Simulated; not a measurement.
# Structure of TlI

TlI, cubic, space group Pm3̄m (No. 221), a = 4.286 Å. Cell and atoms were relaxed with PBE.

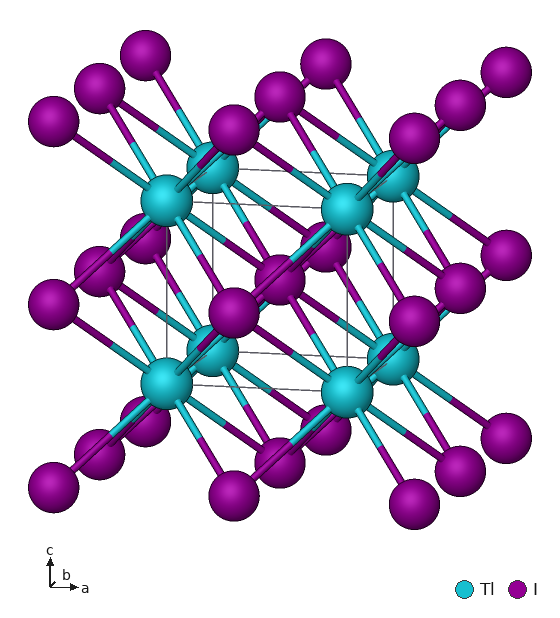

Thin lines mark the conventional cell. Atoms beyond the cell are drawn where they complete the neighbours of those inside.

**How many I atoms surround each Tl, and how are they arranged?** Eight I, at the corners of a regular cube, 3.71 Å away.

**And seen from I: to which atoms is it bound?** To eight Tl.

**Which formula do these two numbers give?** Each Tl has 8 bonds to I and each I has 8 to Tl, so there is 8/8 = 1 I for each Tl: TlI.

Measured cost: 2.8 s on 4 threads of Arm Neoverse V2, shared host (cell relaxation, PBE, TlI, 2 atoms, k-mesh 6×6×6, cutoff 420 eV).
